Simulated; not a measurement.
# Magnetic order in a calculation of BaCuP₂O₇

BaCuP₂O₇ in the triclinic space group P1̄. Collinear spins, PBEsol+U. Arrows show the moments; their direction in space is only a way to draw them. Other atoms are drawn small. Thin lines mark a cell that repeats in the calculation.

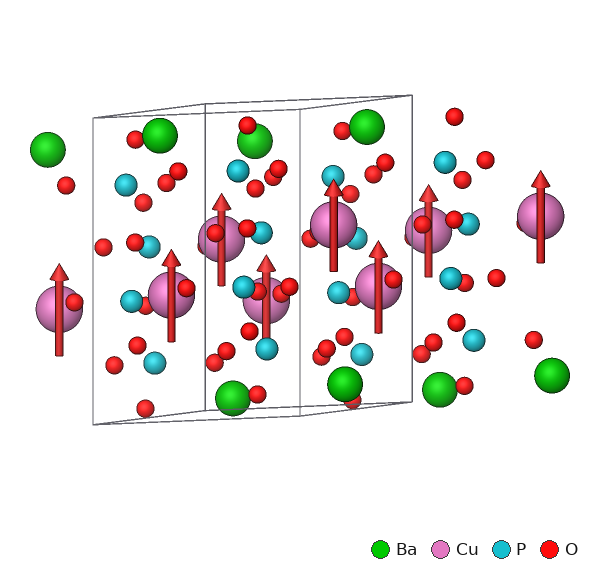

The Cu atoms carry 0.71 μB each, as the program attributes them to the atoms. All Cu moments point the same way: the order is ferromagnetic. One run doesn't tell whether another order has a lower energy.

Cost of the run (SCF, PBEsol+U, spin-polarised, BaCuP2O7, 22 atoms, k-mesh 6×4×4, cutoff 420 eV): 5.7 s of wall time on 1 × NVIDIA GB200 with 32 threads of Arm Neoverse V2, shared host.
